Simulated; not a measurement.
## Charge state 0 of Br_P in BP (F-43m)

Wanted: the geometry of Br_P at charge 0 in BP (F-43m), and the states that it brings. We take a cell of 54 host atoms with 1 P taken out and 1 Br put in.

Main program and level: unnamed code; plane-wave PAW DFT, r2SCAN; relaxation and single points of a defect supercell.

## Step 1: Starting point

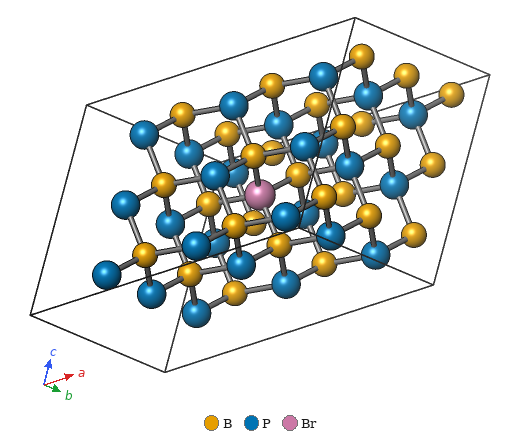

The cell as given, from a free direction (boron orange, phosphorus blue, bromine pink).

The cell holds 54 atoms: 27 B, 26 P and 1 Br. Cell: a = 9.623 Å, b = 9.623 Å, c = 9.623 Å, α = 60.0°, β = 60.0°, γ = 60.0°. It derives from BP (space group F-43m). Nearest the centre at fractional (0.250, 0.583, 0.583): Br10 at 0.00 Å, B35 at 1.96 Å, B29 at 1.96 Å, B17 at 1.96 Å, B33 at 1.96 Å, P28 at 3.21 Å, P14 at 3.21 Å, P6 at 3.21 Å.

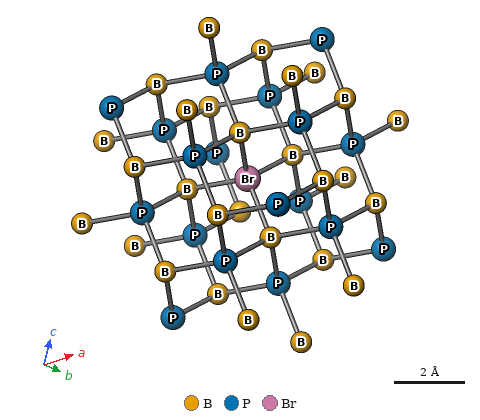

The atoms within 5 Å of the centre.

Screening for the image-charge correction: ε∞ = 9.31, ε0 = 9.42, computed on the host (DFPT, PBEsol, on the r2SCAN cell), and a cell off the functional's own equilibrium shifts the ionic part.

The cell's shortest repeat is 9.6 Å.

## Step 2: Relaxation, r2SCAN

Each atom starts 0.05 Å or so off its site in a random direction: a symmetric start keeps its symmetry, and would miss off-centre moves and Jahn–Teller distortions. Forces are taken on a 2×2×2 shifted mesh.

Contents of q0.relax/input.yaml:

```yaml
crystal:
  lattice:
    - [0.0, 6.80455623, 6.80455623]
    - [6.80455623, 0.0, 6.80455623]
    - [6.80455623, 6.80455623, 0.0]
  atoms:
    - { symbol: B, position: [0.0, 0.0, 0.0] }
    - { symbol: P, position: [0.25, 0.25, 0.25] }
    - { symbol: B, position: [0.0, 0.0, 0.33333333] }
    - { symbol: P, position: [0.25, 0.25, 0.58333333] }
    - { symbol: B, position: [0.0, 0.0, 0.66666667] }
    - { symbol: P, position: [0.25, 0.25, 0.91666667] }
    - { symbol: B, position: [0.0, 0.33333333, 0.0] }
    - { symbol: P, position: [0.25, 0.58333333, 0.25] }
    - { symbol: B, position: [0.0, 0.33333333, 0.33333333] }
    - { symbol: Br, position: [0.25, 0.58333333, 0.58333333] }
    - { symbol: B, position: [0.0, 0.33333333, 0.66666667] }
    - { symbol: P, position: [0.25, 0.58333333, 0.91666667] }
    - { symbol: B, position: [0.0, 0.66666667, 0.0] }
    - { symbol: P, position: [0.25, 0.91666667, 0.25] }
    - { symbol: B, position: [0.0, 0.66666667, 0.33333333] }
    - { symbol: P, position: [0.25, 0.91666667, 0.58333333] }
    - { symbol: B, position: [0.0, 0.66666667, 0.66666667] }
    - { symbol: P, position: [0.25, 0.91666667, 0.91666667] }
    - { symbol: B, position: [0.33333333, 0.0, 0.0] }
    - { symbol: P, position: [0.58333333, 0.25, 0.25] }
    - { symbol: B, position: [0.33333333, 0.0, 0.33333333] }
    - { symbol: P, position: [0.58333333, 0.25, 0.58333333] }
    - { symbol: B, position: [0.33333333, 0.0, 0.66666667] }
    - { symbol: P, position: [0.58333333, 0.25, 0.91666667] }
    - { symbol: B, position: [0.33333333, 0.33333333, 0.0] }
    - { symbol: P, position: [0.58333333, 0.58333333, 0.25] }
    - { symbol: B, position: [0.33333333, 0.33333333, 0.33333333] }
    - { symbol: P, position: [0.58333333, 0.58333333, 0.58333333] }
    - { symbol: B, position: [0.33333333, 0.33333333, 0.66666667] }
    - { symbol: P, position: [0.58333333, 0.58333333, 0.91666667] }
    - { symbol: B, position: [0.33333333, 0.66666667, 0.0] }
    - { symbol: P, position: [0.58333333, 0.91666667, 0.25] }
    - { symbol: B, position: [0.33333333, 0.66666667, 0.33333333] }
    - { symbol: P, position: [0.58333333, 0.91666667, 0.58333333] }
    - { symbol: B, position: [0.33333333, 0.66666667, 0.66666667] }
    - { symbol: P, position: [0.58333333, 0.91666667, 0.91666667] }
    - { symbol: B, position: [0.66666667, 0.0, 0.0] }
    - { symbol: P, position: [0.91666667, 0.25, 0.25] }
    - { symbol: B, position: [0.66666667, 0.0, 0.33333333] }
    - { symbol: P, position: [0.91666667, 0.25, 0.58333333] }
    - { symbol: B, position: [0.66666667, 0.0, 0.66666667] }
    - { symbol: P, position: [0.91666667, 0.25, 0.91666667] }
    - { symbol: B, position: [0.66666667, 0.33333333, 0.0] }
    - { symbol: P, position: [0.91666667, 0.58333333, 0.25] }
    - { symbol: B, position: [0.66666667, 0.33333333, 0.33333333] }
    - { symbol: P, position: [0.91666667, 0.58333333, 0.58333333] }
    - { symbol: B, position: [0.66666667, 0.33333333, 0.66666667] }
    - { symbol: P, position: [0.91666667, 0.58333333, 0.91666667] }
    - { symbol: B, position: [0.66666667, 0.66666667, 0.0] }
    - { symbol: P, position: [0.91666667, 0.91666667, 0.25] }
    - { symbol: B, position: [0.66666667, 0.66666667, 0.33333333] }
    - { symbol: P, position: [0.91666667, 0.91666667, 0.58333333] }
    - { symbol: B, position: [0.66666667, 0.66666667, 0.66666667] }
    - { symbol: P, position: [0.91666667, 0.91666667, 0.91666667] }
  host:
    repeats: [3, 3, 3]
    atoms:
      - { symbol: B, position: [0.0, 0.0, 0.0] }
      - { symbol: P, position: [0.75, 0.75, 0.75] }
basis:
  ecutwfc: 500
  xc_grid: 2
hamiltonian:
  xc: r2scan
  pseudopotentials: { kind: paw, paw: { folder: soft_1 } }
kpoints:
  mp_grid: { grid: [2, 2, 2], shift: [0.5, 0.5, 0.5] }
scf:
  occupations: { method: fixed }
  max_iter: 100
output:
  forces: true
  charged_corrections:
    epsilon: 9.31
    static_epsilon: 9.42
    defect_position: [0.25, 0.583333, 0.583333]
relax:
  f_tol: 0.02
  max_steps: 80
  random_displacement: { amplitude: 0.05, seed: 2650 }
checkpoint:
  write: "../q0.relax.run"
  compress: false
  write_wavefunctions: true
  write_every: 100000
```

The run is started by

```bash
$ dft run input.yaml --threads 4 --pin off --max-ram 7536MiB --backend cpu --events-out ev --progress --plain --runs-dir out
```

Numbers of over 12 decimals in the logs are rounded to 6 here.

Log:

```text
[... repeated set-up lines and file paths are left out, and long positions are rounded to six places ...]
Engine: dft, aarch64-unknown-linux-gnu
Pseudopotentials: kind: paw
Pseudopotential: B, paw, valence charge 3, recommended cutoff 500 eV (meta_gga), soft_1/B.paw
Pseudopotential: P, paw, valence charge 5, recommended cutoff 500 eV (meta_gga), soft_1/P.paw
Pseudopotential: Br, paw, valence charge 7, recommended cutoff 500 eV (meta_gga), soft_1/Br.paw
Functional definition: r2SCAN
  parameter k0 = 0.174
  parameter k1 = 0.065
  parameter a1 = 4.9479
  exchange = r2scan_x(k0 = k0, k1 = k1, a1 = a1)
  correlation = r2scan_c
Crystal: 54 atoms, lattice volume = 630.129 Å³
Basis set: ecut = 500 eV, 16049 PW (Γ), exchange–correlation on 144×144×144 points (8 copies of the dense FFT grid, shifted against one another)
Bands: 163, of which v1, the nominal top of the filled ones, is band 109 counted from 1 (108 counted from 0)
Symmetry: 1 space group operations
k-points: 4 of 8 (time reversal used)
Non-local potential: B, projectors of the file, l = 0: 2, l = 1: 2, l = 2: 1
Non-local potential: P, projectors of the file, l = 0: 2, l = 1: 2, l = 2: 1
Non-local potential: Br, projectors of the file, l = 0: 2, l = 1: 2, l = 2: 2
PAW form: soft (Blöchl's): semilocal exchange-correlation on the pseudo side does not see the compensation charge
PAW frozen core: B, regenerated for the run's functional (the file was generated under x = pbe(κ = 0.804, μ = 0.219515), c = pbe(β = 0.066725))
PAW frozen core: P, regenerated for the run's functional (the file was generated under x = pbe(κ = 0.804, μ = 0.219515), c = pbe(β = 0.066725))
PAW frozen core: Br, regenerated for the run's functional (the file was generated under x = pbe(κ = 0.804, μ = 0.219515), c = pbe(β = 0.066725))
PAW one-centre angular grid: B, 302 points (default); XC on 223 of its mesh's 2233 points in the sphere
PAW one-centre angular grid: P, 302 points (default); XC on 160 Gauss nodes
PAW one-centre angular grid: Br, 302 points (default); XC on 160 Gauss nodes
Initial density: superposition of atomic densities (chi_scale 0.1, normalization cell, long waves kept (reshape's long-wave potential 0.27 eV rms))
Initial wavefunctions: pseudopotential atomic-orbital guess
Functional: x = r2scan, c = r2scan; τ floored in thin density (d = 2e-4 eV/Å³)
SCF iter   1: F=—  HF=-26793.235115 eV  |F-HF|=—  |Δ(HF+E_count)|=         —  Δρ=8.98e-2  dr2=7.94e1  dr2_τ=5.96e0  ethr=3.10e-3  ⟨swp⟩=5.8  Hψ=2330  notcnv=0  defer=200
preconditioner: auto → Resta (q_TF=auto, 2.286 Å⁻¹)  ε∞=4.5  [insulator: Δε(μ)=0.008 eV  Ē_g=11.752 eV  n_scr=136 (ndim 8)  ℏωp=21.8 eV  f_vac=0.000  ε∞_Penn≈4.5]
SCF iter   2: F=—  HF=-26777.089746 eV  |F-HF|=—  |Δ(HF+E_count)|=    1.61e1  Δρ=4.39e-2  dr2=1.43e1  dr2_τ=3.13e-1  ethr=3.10e-3  ⟨swp⟩=4.8  Hψ=1202  notcnv=0  defer=198
SCF iter   3: F=—  HF=-26775.074045 eV  |F-HF|=—  |Δ(HF+E_count)|=    2.02e0  Δρ=1.04e-2  dr2=7.32e-1  dr2_τ=1.74e-2  ethr=3.10e-3  ⟨swp⟩=4.8  Hψ=979  notcnv=0  defer=203
SCF iter   4: F=—  HF=-26775.107049 eV  |F-HF|=—  |Δ(HF+E_count)|=   3.30e-2  Δρ=2.33e-3  dr2=9.00e-2  dr2_τ=4.47e-3  ethr=3.36e-4  ⟨swp⟩=4.5  Hψ=1139  notcnv=0  defer=208
SCF iter   5: F=—  HF=-26775.096943 eV  |F-HF|=—  |Δ(HF+E_count)|=   1.01e-2  Δρ=8.31e-4  dr2=4.10e-3  dr2_τ=3.01e-4  ethr=4.13e-5  ⟨swp⟩=4.0  Hψ=802  notcnv=0  defer=208
SCF iter   6: F=—  HF=-26775.098326 eV  |F-HF|=—  |Δ(HF+E_count)|=   1.38e-3  Δρ=1.92e-4  dr2=2.36e-4  dr2_τ=1.46e-5  ethr=1.88e-6  ⟨swp⟩=3.2  Hψ=1073  notcnv=0  defer=208
SCF iter   7: F=—  HF=-26775.098414 eV  |F-HF|=—  |Δ(HF+E_count)|=   8.84e-5  Δρ=4.27e-5  dr2=2.53e-5  dr2_τ=7.92e-7  ethr=1.08e-7  ⟨swp⟩=3.5  Hψ=1011  notcnv=0  defer=208
SCF iter   8: F=-26775.098412 eV  HF=-26775.098413 eV  |F-HF|=5.94e-7  |Δ(HF+E_count)|=   1.14e-6  Δρ=9.26e-6  dr2=9.57e-7  dr2_τ=3.17e-8  ethr=4.59e-9  ⟨swp⟩=5.0  Hψ=2116  notcnv=0
SCF 1 converged in 8 iterations: F = -26775.098412 eV  dr2 = 9.57e-7
  greatest PAW one-centre occupation: 0.925 electrons in one spin orbital (limit 2), on the Br atom at site 9 (counted from 0), in its partial waves of l = 0
relax step   1: F+E_penalty+E_count = -26775.09841217 eV  Δ(F+E_penalty+E_count) = +0.000e0 eV  max|allowed force component| = 3.382e0 eV/Å  Δτ_max = 0.0000 Å  (8 SCF iters, dr2 threshold 1.00e-5 eV, accepted)
[... the SCF cycles and remarks between the steps are left out from here to the last step ...]
relax step   2: F+E_penalty+E_count = -26777.44558906 eV  Δ(F+E_penalty+E_count) = -2.347e0 eV  max|allowed force component| = 1.639e0 eV/Å  Δτ_max = 0.1534 Å  (5 SCF iters, dr2 threshold 1.00e-4 eV, accepted)
relax step   3: F+E_penalty+E_count = -26778.32559111 eV  Δ(F+E_penalty+E_count) = -8.800e-1 eV  max|allowed force component| = 5.490e-1 eV/Å  Δτ_max = 0.2000 Å  (5 SCF iters, dr2 threshold 1.00e-4 eV, accepted)
relax step   4: F+E_penalty+E_count = -26778.41585376 eV  Δ(F+E_penalty+E_count) = -9.026e-2 eV  max|allowed force component| = 2.026e-1 eV/Å  Δτ_max = 0.1024 Å  (5 SCF iters, dr2 threshold 3.38e-5 eV, accepted)
relax step   5: F+E_penalty+E_count = -26778.41586124 eV  Δ(F+E_penalty+E_count) = -7.474e-6 eV  max|allowed force component| = 1.691e-1 eV/Å  Δτ_max = 0.0757 Å  (5 SCF iters, dr2 threshold 4.61e-6 eV, accepted)
relax step   6: F+E_penalty+E_count = -26778.42346597 eV  Δ(F+E_penalty+E_count) = -7.605e-3 eV  max|allowed force component| = 3.862e-2 eV/Å  Δτ_max = 0.0527 Å  (5 SCF iters, dr2 threshold 3.89e-6 eV, accepted)
SCF iter   1: F=—  HF=-26778.423960 eV  |F-HF|=—  |Δ(HF+E_count)|=         —  Δρ=1.79e-4  dr2=2.35e-4  dr2_τ=8.18e-5  ethr=1.23e-6  ⟨swp⟩=5.0  Hψ=1305  notcnv=0  defer=208
SCF iter   2: F=—  HF=-26778.423970 eV  |F-HF|=—  |Δ(HF+E_count)|=   9.76e-6  Δρ=9.26e-5  dr2=4.58e-5  dr2_τ=4.60e-7  ethr=1.08e-7  ⟨swp⟩=2.8  Hψ=1064  notcnv=0  defer=208
SCF iter   3: F=—  HF=-26778.423750 eV  |F-HF|=—  |Δ(HF+E_count)|=   2.20e-4  Δρ=1.72e-5  dr2=1.96e-6  dr2_τ=1.26e-7  ethr=2.10e-8  ⟨swp⟩=2.0  Hψ=788  notcnv=0  defer=203
SCF iter   4: F=—  HF=-26778.423750 eV  |F-HF|=—  |Δ(HF+E_count)|=   8.50e-8  Δρ=4.51e-6  dr2=1.17e-7  dr2_τ=5.65e-9  ethr=9.00e-10  ⟨swp⟩=3.0  Hψ=797  notcnv=0  defer=203
SCF iter   5: F=-26778.423750 eV  HF=-26778.423750 eV  |F-HF|=9.82e-11  |Δ(HF+E_count)|=   4.36e-8  Δρ=1.23e-6  dr2=9.74e-9  dr2_τ=3.55e-10  ethr=4.59e-11  ⟨swp⟩=5.0  Hψ=1979  notcnv=0
SCF 7 converged in 5 iterations: F = -26778.423750 eV  dr2 = 9.74e-9
relax step   7: F+E_penalty+E_count = -26778.42375022 eV  Δ(F+E_penalty+E_count) = -2.843e-4 eV  max|allowed force component| = 1.935e-2 eV/Å  Δτ_max = 0.0038 Å  (5 SCF iters, accepted)
NSCF: frozen V_eff on 4 k-points
the band table was solved once a step of the walk had ended and its energy, with any forces and stress, was formed, with the checks that follow a solve (4066 applications of the Hamiltonian). They found nothing against the state; [...]
iter 1 solved again at ethr=4.46e-12 eV; its pass at ethr=3.10e-3 eV (dr2=9.73e-9 eV) is discarded
SCF iter   1: F=—  HF=-26778.423750 eV  |F-HF|=—  |Δ(HF+E_count)|=         —  Δρ=1.23e-6  dr2=9.76e-9  dr2_τ=3.56e-10  ethr=4.46e-12  ⟨swp⟩=1.0  Hψ=1820  notcnv=0
SCF iter   2: F=-26778.423750 eV  HF=-26778.423750 eV  |F-HF|=1.26e-9  |Δ(HF+E_count)|=   1.51e-9  Δρ=7.29e-7  dr2=2.62e-9  dr2_τ=5.72e-11  ethr=4.46e-12  ⟨swp⟩=3.0  Hψ=1282  notcnv=0
SCF 8 converged in 2 iterations: F = -26778.423750 eV  dr2 = 2.62e-9
NSCF: frozen V_eff on 4 k-points
the band table was solved once a step of the walk had ended and its energy, with any forces and stress, was formed, with the checks that follow a solve (2452 applications of the Hamiltonian). They found nothing against the state; [...]
SCF converged after 2 iterations
Free energy (F): -26778.423750 eV
Harris-Foulkes:  -26778.423750 eV  (|F-HF|=1.26e-9)
Internal energy: -26778.423750 eV  (E = F + TS)
E sigma→0 (E₀):  -26778.423750 eV
Fermi energy:    10.694335 eV
--- Per-component energies (eV) ---
  E_band       = 520.492796
  E_kinetic    = 3328.995032
  E_local      = -1701.715085  (includes V_loc(G=0)·N_el)
  E_nonlocal   = 1074.240082
  E_hartree    = 478.127490
  E_xc         = -2858.119690
  E_vxc        = -2999.756397  (∫ρ·V_xc dr)
  E_paw        = -19203.354056  (= ΣΔE_a)
  E_vpaw       = -273.930022  (= ΣTr[D̂ρ^β])
  E_aug_tail   = 0.000006  (compensation charges beyond the density's cutoff)
  E_vtau       = 136.404177  (kinetic-family band-sum trace: ∫τ·v_τ [+ j·A + Jᵃ·Aᵃ] dr)
  E_ewald      = -7893.579498
  E_core_change = -3.018032  (= ΣΔE_core)
  E_smearing   = -0.000000  (= −TS)
  E_closure    = 0.000000  (closes the sum)
  Σ components = -26778.423750   (vs F -26778.423750, Δ=0.00e0)
--- Forces (eV/Å), atoms counted from 1 ---
  atom   1  B      0.00054116     0.00148295     0.00016634
  atom   2  P      0.00017607    -0.00309681     0.00069402
  [... 5 atoms left out ...]
  atom   8  P     -0.00948058    -0.00897881    -0.00138362
  [... 1 atom left out ...]
  atom  10  Br     0.00408646     0.00145556     0.01932082
  [... 3 atoms left out ...]
  atom  14  P     -0.00018863    -0.00397149    -0.00161551
  [... 1 atom left out ...]
  atom  16  P      0.00129407     0.00001505     0.00094123
  atom  17  B      0.01503567    -0.00143749    -0.00321597
  [... 4 atoms left out ...]
  atom  22  P      0.00042709    -0.00727929    -0.00248431
  [... 3 atoms left out ...]
  atom  26  P     -0.00420650     0.00039012    -0.00144598
  [... 2 atoms left out ...]
  atom  29  B     -0.00265881     0.01616625    -0.00678861
  [... 3 atoms left out ...]
  atom  33  B      0.00729405     0.00655856     0.00232401
  [... 1 atom left out ...]
  atom  35  B     -0.00489311    -0.00626071    -0.00654798
  [... 19 atoms left out ...]
  max |Σ_I F_I| component: 2.28e-3 eV/Å
--- Band table (eV) ---
  k-point 0: bands = ["-9.4046", "-6.7140", "-5.7796", "-5.2226", [... 155 left out ...] "15.5370", "15.8277", "15.8288", "16.6404"]
  k-point 1: bands = ["-9.4015", "-6.4365", "-6.1025", "-5.7407", [... 155 left out ...] "15.6652", "15.7223", "15.8071", "15.8795"]
  [... further k-points left out ...]
--- Relaxed structure (7 steps of the walk, 7 accepted, 0 SCFs on fresh bases) ---
  F+E_penalty+E_count = -26778.42375022 eV   max|allowed force component| = 1.935e-2 eV/Å
  atoms:
    - { symbol: B, position: [-0.000279, 0.000106, -9.16279516782465e-5] }
    - { symbol: P, position: [0.250108, 0.249902, 0.249743] }
    [... 5 atoms left out ...]
    - { symbol: P, position: [0.250048, 0.583179, 0.247100] }
    [... 1 atom left out ...]
    - { symbol: Br, position: [0.250011, 0.583074, 0.583401] }
    [... 3 atoms left out ...]
    - { symbol: P, position: [0.249616, 0.919663, 0.247463] }
    [... 1 atom left out ...]
    - { symbol: P, position: [0.249204, 0.918997, 0.582141] }
    - { symbol: B, position: [-0.037285, 0.680246, 0.680073] }
    [... 4 atoms left out ...]
    - { symbol: P, position: [0.586566, 0.247646, 0.582552] }
    [... 3 atoms left out ...]
    - { symbol: P, position: [0.586538, 0.582743, 0.247461] }
    [... 2 atoms left out ...]
    - { symbol: B, position: [0.347089, 0.295968, 0.680028] }
    [... 3 atoms left out ...]
    - { symbol: B, position: [0.347300, 0.680418, 0.295129] }
    [... 1 atom left out ...]
    - { symbol: B, position: [0.342557, 0.675662, 0.675544] }
    [... 19 atoms left out ...]
```

The job ended after 3 min (4 threads of Arm Neoverse V1, shared host; peak memory 3 GiB; 12 min of CPU time).

The steps of the relaxation:

| step | energy less that of the first step (eV) | largest force component (eV/Å) |
| --- | --- | --- |
| 1 | 0.0000 | 3.3817 |
| 2 | -2.3472 | 1.6386 |
| 3 | -3.2272 | 0.5490 |
| 4 | -3.3174 | 0.2026 |
| 5 | -3.3174 | 0.1691 |
| 6 | -3.3251 | 0.0386 |
| 7 | -3.3253 | 0.0194 |

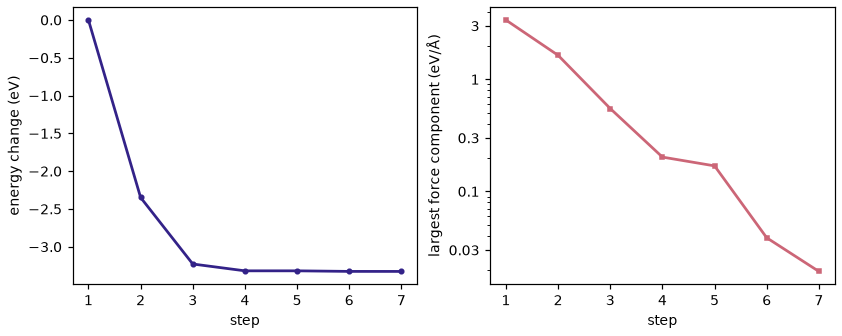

Energy and largest force along the relaxation.

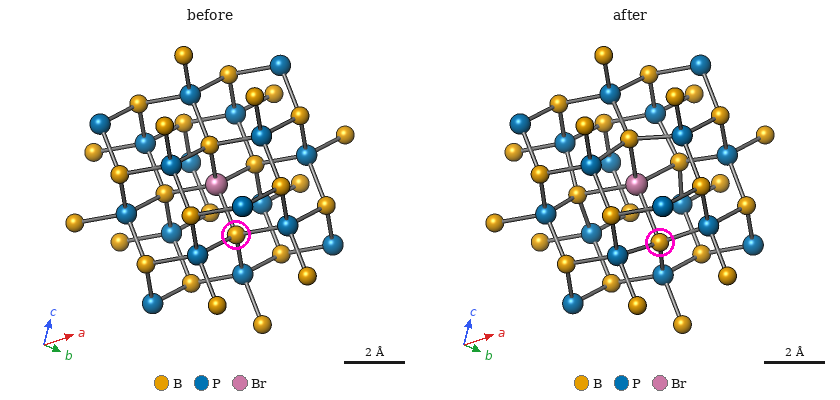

Before and after: the atoms that start within 5 Å of the centre. B33, which moves most, is ringed if it is among them.

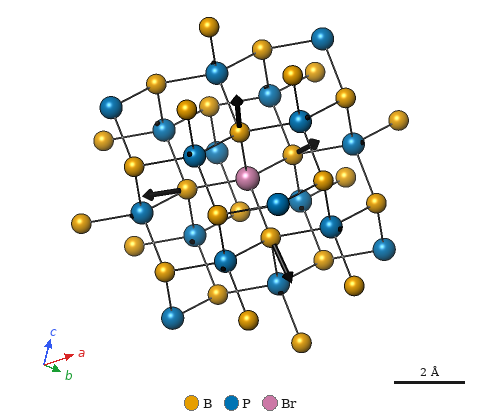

Displacements in the relaxation from the typed sites near the centre, exaggerated, the mean shift taken out; the longest in the cell stands for 0.30 Å.

The atoms that moved most (Å, from the sites as typed, ahead of the random displacement, the mean shift of all atoms taken out):

| atom | dx | dy | dz | length |
| --- | --- | --- | --- | --- |
| B33 | -0.163 | -0.163 | 0.189 | 0.298 |
| B17 | 0.187 | -0.161 | -0.161 | 0.294 |
| B29 | -0.160 | 0.186 | -0.160 | 0.293 |
| B35 | 0.125 | 0.125 | 0.124 | 0.216 |
| P48 | 0.019 | 0.006 | -0.018 | 0.027 |
| P6 | 0.006 | 0.019 | -0.018 | 0.027 |
| P52 | 0.018 | -0.018 | 0.006 | 0.027 |
| P22 | -0.018 | 0.018 | 0.006 | 0.027 |

The largest force component ends at 0.0194 eV/Å, within the tolerance of 0.02 eV/Å. The energy fell by 3.33 eV, counted from the randomly displaced start.

Neighbours of Br10 at the end:

| atom | distance (Å) |
| --- | --- |
| B35 | 2.179 |
| B29 | 2.256 |
| B17 | 2.257 |
| B33 | 2.265 |
| P12 | 3.221 |
| P28 | 3.222 |
| P16 | 3.223 |
| P6 | 3.231 |
| P48 | 3.232 |
| P4 | 3.233 |
| P22 | 3.233 |
| P46 | 3.233 |
| P52 | 3.234 |
| P8 | 3.236 |
| P26 | 3.236 |
| P14 | 3.236 |

[end of part 1 of 2]

[Logs are printed without paths, hosts, clocks, repeated set-up lines and the standing remarks that a program may print on its own settings, such as how far it seeks lower states.]

[Hosts, paths, dates, database ids (printed as entryN), source tags and the programs' standing remarks are cut or masked in the printed files.]

[A defect's name tells the site on which it was built; relaxed atoms can leave that site.]

[For some hosts the program warned that the k-mesh of the response run may be too coarse for force constants and the static dielectric constant; such warnings are not shown here.]
